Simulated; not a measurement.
## Run report: SnO2, single-point calculation

The run: single-point calculation of SnO2 (Pnma, 12 atoms in the cell). Method and program: DFT r2SCAN, scalar-relativistic, plane waves, PAW, no spin polarisation.

The structure derives from a Materials Project entry. Figures and captions count atoms from 1; the log counts them from 0 in places.

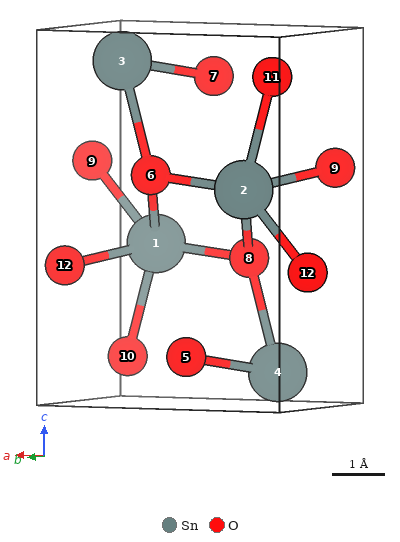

**Figure 1.** The structure as given in the input (ball-and-stick view of the cell of the calculation, seen at an oblique angle; atoms are numbered from 1 in the order of the input). An atom can appear more than once, as a periodic image.

Input file:
```yaml
crystal:
  lattice:
    - [5.305233, 0.0, 0.0]
    - [0.0, 3.571475, 0.0]
    - [0.0, 0.0, 7.31033]
  atoms:
    - { symbol: Sn, position: [0.766376, 0.25, 0.416867] }
    - { symbol: Sn, position: [0.233624, 0.75, 0.583133] }
    - { symbol: Sn, position: [0.733624, 0.75, 0.916867] }
    - { symbol: Sn, position: [0.266376, 0.25, 0.083133] }
    - { symbol: O, position: [0.47037, 0.75, 0.132713] }
    - { symbol: O, position: [0.616149, 0.75, 0.61432] }
    - { symbol: O, position: [0.52963, 0.25, 0.867287] }
    - { symbol: O, position: [0.383851, 0.25, 0.38568] }
    - { symbol: O, position: [0.02963, 0.25, 0.632713] }
    - { symbol: O, position: [0.883851, 0.25, 0.11432] }
    - { symbol: O, position: [0.116149, 0.75, 0.88568] }
    - { symbol: O, position: [0.97037, 0.75, 0.367287] }
basis:
  ecutwfc: 500
kpoints:
  mp_grid: { grid: [4, 6, 4] }
hamiltonian:
  xc: r2scan
scf:
  occupations: { method: gaussian, width: 0.1 }
output:
  forces: true
  stress: true
  eigenvalues: true
```

Run on 2 threads of Intel Xeon @ 2.50GHz (Skylake/Cascade Lake), 32 GiB of memory available, shared host.

Run as:
```bash
dft run input.yaml --threads 2 --pin off --max-ram 5120MiB --backend cpu --events-out ev --progress --plain --runs-dir out
```

Output:
```
Engine: dft, x86_64-unknown-linux-gnu
Pseudopotentials: kind: paw
Pseudopotential: Sn, paw, valence charge 14, recommended cutoff 500 eV (meta_gga), Sn.paw
Pseudopotential: O, paw, valence charge 6, recommended cutoff 500 eV (meta_gga), O.paw
Functional definition: r2SCAN
  parameter k0 = 0.174
  parameter k1 = 0.065
  parameter a1 = 4.9479
  exchange = r2scan_x(k0 = k0, k1 = k1, a1 = a1)
  correlation = r2scan_c
Crystal: 12 atoms, lattice volume = 138.513 Å³
Basis set: ecut = 500 eV, 3545 PW (Γ), exchange–correlation on 160×108×216 points (64 copies of the dense FFT grid, shifted against one another)
Bands: 64, of which v1, the nominal top of the filled ones, is band 52 counted from 1 (51 counted from 0)
Symmetry: 8 space group operations
Space group: Pnma (ITA 62), of the structure as read, at distance tolerance 5.2e-5 Å
k-points: 36 of 96
Non-local potential: Sn, projectors of the file, l = 0: 2, l = 1: 2, l = 2: 2, l = 3: 2
Non-local potential: O, projectors of the file, l = 0: 2, l = 1: 2, l = 2: 1
PAW form: soft (Blöchl's): semilocal exchange-correlation on the pseudo side does not see the compensation charge
PAW frozen core: Sn, regenerated for the run's functional (the file was generated under x = pbe(κ = 0.804, μ = 0.2195149727645171), c = pbe(β = 0.06672455060314922))
PAW frozen core: O, regenerated for the run's functional (the file was generated under x = pbe(κ = 0.804, μ = 0.2195149727645171), c = pbe(β = 0.06672455060314922))
PAW one-centre angular grid: Sn, 590 points (default); XC on 249 of its mesh's 2787 points in the sphere
PAW one-centre angular grid: O, 302 points (default); XC on 160 Gauss nodes
Initial density: superposition of atomic densities (neutral atoms: chi_scale 0, normalization atom), corrected by the library's trained network
Initial wavefunctions: pseudopotential atomic-orbital guess
Functional: x = r2scan, c = r2scan; τ floored in thin density (d = 2e-4 eV/Å³)
SCF iter   1: F=—  HF=-28700.623050 eV  |F-HF|=—  |Δ(HF+E_count)|=         —  Δρ=1.31e-2  dr2=2.26e-1  dr2_τ=4.70e-1  ethr=1.77e-3  ⟨swp⟩=5.4  Hψ=9126  notcnv=0  defer=79
preconditioner: auto → Resta (q_TF=auto, 2.601 Å⁻¹)  ε∞=3.7  [insulator: Δε(μ)=0.951 eV  Ē_g=19.639 eV  σ=0.100 eV  W_gap=1.00  n_scr=44 (ndim 8)  ℏωp=32.2 eV  f_vac=0.000  D(μ)=0.00/eV (n_scr^D=0)  ε∞_Penn≈3.7]
SCF iter   2: F=—  HF=-28700.825263 eV  |F-HF|=—  |Δ(HF+E_count)|=   2.02e-1  Δρ=7.09e-3  dr2=4.01e-2  dr2_τ=4.33e-3  ethr=2.18e-4  ⟨swp⟩=2.0  Hψ=3894  notcnv=0  defer=285
SCF iter   3: F=—  HF=-28700.823200 eV  |F-HF|=—  |Δ(HF+E_count)|=   2.06e-3  Δρ=2.19e-3  dr2=4.96e-3  dr2_τ=5.12e-4  ethr=3.86e-5  ⟨swp⟩=1.0  Hψ=2019  notcnv=0  defer=141
automatic band count: iteration 3 solves 60 bands in place of 64: the levels show a gap, and the empty bands left out lie too high to hold charge; the band table lists the bands solved (type scf.n_extra_bands for more)
SCF iter   4: F=—  HF=-28700.823069 eV  |F-HF|=—  |Δ(HF+E_count)|=   1.31e-4  Δρ=8.82e-4  dr2=8.21e-4  dr2_τ=1.70e-4  ethr=4.77e-6  ⟨swp⟩=2.1  Hψ=3050  notcnv=0  defer=141
SCF iter   5: F=—  HF=-28700.822944 eV  |F-HF|=—  |Δ(HF+E_count)|=   1.26e-4  Δρ=2.16e-4  dr2=3.44e-5  dr2_τ=5.74e-6  ethr=7.89e-7  ⟨swp⟩=2.0  Hψ=3052  notcnv=0  defer=141
SCF iter   6: F=—  HF=-28700.822960 eV  |F-HF|=—  |Δ(HF+E_count)|=   1.65e-5  Δρ=7.34e-5  dr2=7.00e-6  dr2_τ=6.16e-7  ethr=3.31e-8  ⟨swp⟩=2.0  Hψ=3145  notcnv=0  defer=141
SCF iter   7: F=—  HF=-28700.822959 eV  |F-HF|=—  |Δ(HF+E_count)|=   1.34e-6  Δρ=1.24e-5  dr2=1.33e-7  dr2_τ=1.65e-8  ethr=6.73e-9  ⟨swp⟩=2.0  Hψ=3111  notcnv=0  defer=141
SCF iter   8: F=-28700.822959 eV  HF=-28700.822959 eV  |F-HF|=9.90e-9  |Δ(HF+E_count)|=   5.05e-8  Δρ=3.72e-6  dr2=2.01e-8  dr2_τ=1.58e-9  ethr=9.62e-11  ⟨swp⟩=10.6  Hψ=9508  notcnv=0
SCF 1 converged in 8 iterations: F = -28700.822959 eV  dr2 = 2.01e-8
  greatest PAW one-centre occupation: 0.994 electrons in one spin orbital (limit 2), on the Sn atom at site 1 (counted from 0), in its partial waves of l = 2
SCF converged after 8 iterations
Free energy (F): -28700.822959 eV
Harris-Foulkes:  -28700.822959 eV  (|F-HF|=9.90e-9)
Internal energy: -28700.822959 eV  (E = F + TS)
E sigma→0 (E₀):  -28700.822959 eV
Fermi energy:    10.434496 eV
--- Per-component energies (eV) ---
  E_band       = -226.284977
  E_kinetic    = 2158.637662
  E_local      = -4979.614802  (includes V_loc(G=0)·N_el)
  E_nonlocal   = 259.455787
  E_hartree    = 2659.909740
  E_xc         = -2071.412745
  E_vxc        = -1244.285470  (∫ρ·V_xc dr)
  E_paw        = -17960.787228  (= ΣΔE_a)
  E_vpaw       = -1818.477314  (= ΣTr[D̂ρ^β])
  E_aug_tail   = 0.007998  (compensation charges beyond the density's cutoff)
  E_vtau       = 78.166586  (kinetic-family band-sum trace: ∫τ·v_τ [+ j·A + Jᵃ·Aᵃ] dr)
  E_ewald      = -8769.705123
  E_core_change = 2.685752  (= ΣΔE_core)
  E_smearing   = -0.000000  (= −TS)
  E_closure    = -0.000000  (closes the sum)
  Σ components = -28700.822959   (vs F -28700.822959, Δ=0.00e0)
--- Forces (eV/Å), atoms counted from 1 ---
  atom   1  Sn     0.11960182     0.00000000     0.04943013
  atom   2  Sn    -0.11960182    -0.00000000    -0.04943013
  atom   3  Sn    -0.11960182    -0.00000000     0.04943013
  atom   4  Sn     0.11960182     0.00000000    -0.04943013
  atom   5  O     -0.10098130    -0.00000000    -0.39903446
  atom   6  O     -0.27961669    -0.00000000     0.00765123
  atom   7  O      0.10098130     0.00000000     0.39903446
  atom   8  O      0.27961669     0.00000000    -0.00765123
  atom   9  O      0.10098130     0.00000000    -0.39903446
  atom  10  O      0.27961669     0.00000000     0.00765123
  atom  11  O     -0.27961669    -0.00000000    -0.00765123
  atom  12  O     -0.10098130    -0.00000000     0.39903446
  max |Σ_I F_I| component: 1.67e-16 eV/Å
--- Stress (GPa, compression-positive) ---
      -10.525567       0.000000       0.000000
        0.000000      -8.274649       0.000000
        0.000000       0.000000      -7.369174
  P = ⅓ Tr σ = -8.7231 GPa (-87.231 kbar)
--- Band table (eV; the first three rows and the last of 36) ---
  k-point 0: bands = ["-11.6299", "-11.5885", "-11.3535", "-11.3066", "-11.1797", "-11.1063", "-11.1019", "-11.0745", "-11.0196", "-10.9995", "-10.9977", "-10.9705", "-10.9699", "-10.9445", "-10.9192", "-10.9126", "-10.9005", "-10.8910", "-10.8236", "-10.8199", "-9.7685", "-8.7194", "-8.0118", "-7.9123", "-7.3857", "-6.9135", "-6.5734", "-6.3304", "2.7628", "3.4238", "3.9931", "5.2106", "5.3225", "6.1333", "6.3312", "6.4034", "6.8769", "7.0181", "7.4600", "7.8413", "8.0354", "8.0478", "8.3304", "8.3575", "8.3996", "8.5663", "8.5679", "8.8595", "9.1988", "9.3442", "9.4134", "9.9339", "10.8602", "14.1519", "14.4006", "14.4203", "17.1506", "17.5417", "17.7090", "18.9940"]
  k-point 1: bands = ["-11.6232", "-11.5941", "-11.3458", "-11.3126", "-11.1653", "-11.1099", "-11.1092", "-11.0872", "-11.0168", "-11.0027", "-10.9927", "-10.9776", "-10.9535", "-10.9408", "-10.9229", "-10.9104", "-10.9033", "-10.9017", "-10.8234", "-10.8207", "-9.6671", "-8.9755", "-8.0503", "-7.5677", "-7.5116", "-6.7681", "-6.6835", "-6.3840", "2.7631", "3.0880", "4.5966", "5.3243", "5.3960", "5.9438", "6.0719", "6.2092", "7.0848", "7.1023", "7.5683", "7.6702", "7.7975", "7.9444", "8.2327", "8.3823", "8.5321", "8.6514", "8.7465", "8.8711", "9.1278", "9.2903", "9.3436", "9.6308", "11.5876", "13.7803", "14.4084", "14.4308", "17.1721", "17.3950", "18.0628", "19.0377"]
  k-point 2: bands = ["-11.6080", "-11.6080", "-11.3283", "-11.3283", "-11.1320", "-11.1320", "-11.1083", "-11.1083", "-11.0100", "-11.0100", "-10.9839", "-10.9839", "-10.9319", "-10.9319", "-10.9289", "-10.9289", "-10.9056", "-10.9056", "-10.8223", "-10.8223", "-9.3795", "-9.3795", "-7.8519", "-7.8519", "-7.0334", "-7.0334", "-6.5355", "-6.5355", "2.8320", "2.8320", "5.4845", "5.4845", "5.6419", "5.6419", "5.6785", "5.6785", "7.1343", "7.1343", "7.6496", "7.6496", "7.6966", "7.6966", "8.4847", "8.4847", "8.6386", "8.6386", "8.7747", "8.7747", "9.1662", "9.1662", "9.3402", "9.3402", "12.7803", "12.7803", "14.4423", "14.4423", "17.2740", "17.2740", "18.6751", "18.6751"]
  k-point 35: bands = ["-11.5195", "-11.5195", "-11.5195", "-11.5195", "-11.1497", "-11.1497", "-11.1497", "-11.1497", "-10.9615", "-10.9615", "-10.9615", "-10.9615", "-10.9354", "-10.9354", "-10.9354", "-10.9354", "-10.8797", "-10.8797", "-10.8797", "-10.8797", "-7.9382", "-7.9382", "-7.9382", "-7.9382", "-7.0632", "-7.0632", "-7.0632", "-7.0632", "2.9063", "2.9063", "2.9063", "2.9063", "5.3165", "5.3165", "5.3165", "5.3165", "6.7811", "6.7811", "6.7811", "6.7811", "8.3681", "8.3681", "8.3681", "8.3681", "8.8692", "8.8692", "8.8692", "8.8692", "9.4709", "9.4709", "9.4709", "9.4709", "14.5056", "14.5056", "14.5056", "14.5056", "17.7324", "17.7324", "17.7324", "17.7324"]
```

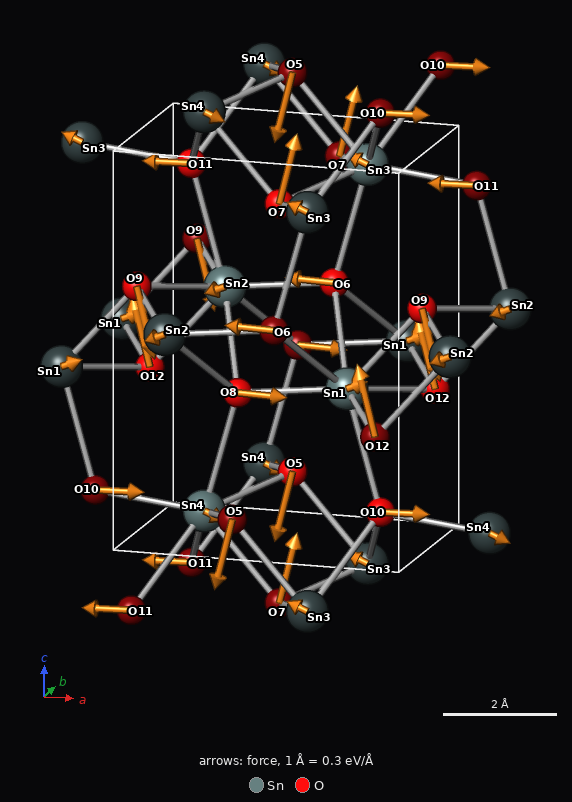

**Figure 2.** Forces on the atoms as orange arrows (ball-and-stick view of the cell of the calculation, seen slightly off an axis; neighbours outside the cell are drawn fainter; atoms are numbered from 1 in the order of the input). The largest act on O5, O7, O9, O12 (0.41 eV/Å); O6, O8, O10, O11 (0.28 eV/Å); all 4 Sn atoms (0.13 eV/Å). The geometry is not a stationary point of this energy.

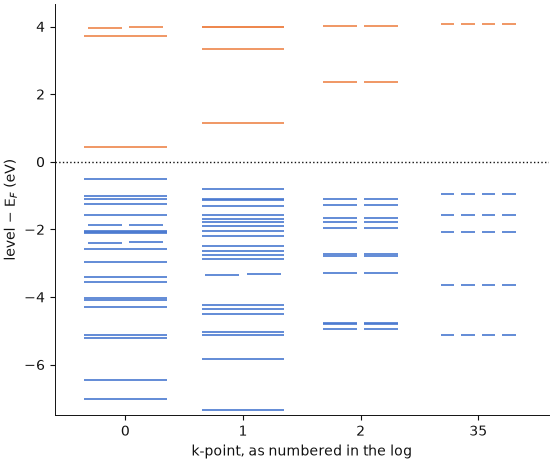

**Figure 3.** Kohn–Sham levels near the Fermi level (dotted) at the few k-points that the log prints; levels within 0.02 eV of each other stand side by side. Among these points the highest filled and lowest empty levels are 0.93 eV apart; the gap on the full mesh, 0.86 eV, has an edge at a point that isn't printed.

Key numbers:

```json
{"quantity": "outcome", "value": "converged"}
{"quantity": "space group (tolerance 0.01 Å)", "value": "Pnma (62)"}
{"quantity": "electrons treated", "value": "104"}
{"quantity": "free energy", "value": "−28700.8230 eV"}
{"quantity": "Fermi energy", "value": "10.434 eV"}
{"quantity": "gap on the k-point mesh", "value": "0.86 eV"}
{"quantity": "pressure", "value": "−8.72 GPa"}
{"quantity": "largest force (length of the vector)", "value": "0.412 eV/Å"}
{"quantity": "wall time", "value": "23 s (CPU time 44 s)"}
{"quantity": "peak memory", "value": "0.84 GiB"}
```

Notes:

The cell is under a tension of 8.7 GPa at this level, so it is not at its equilibrium volume.
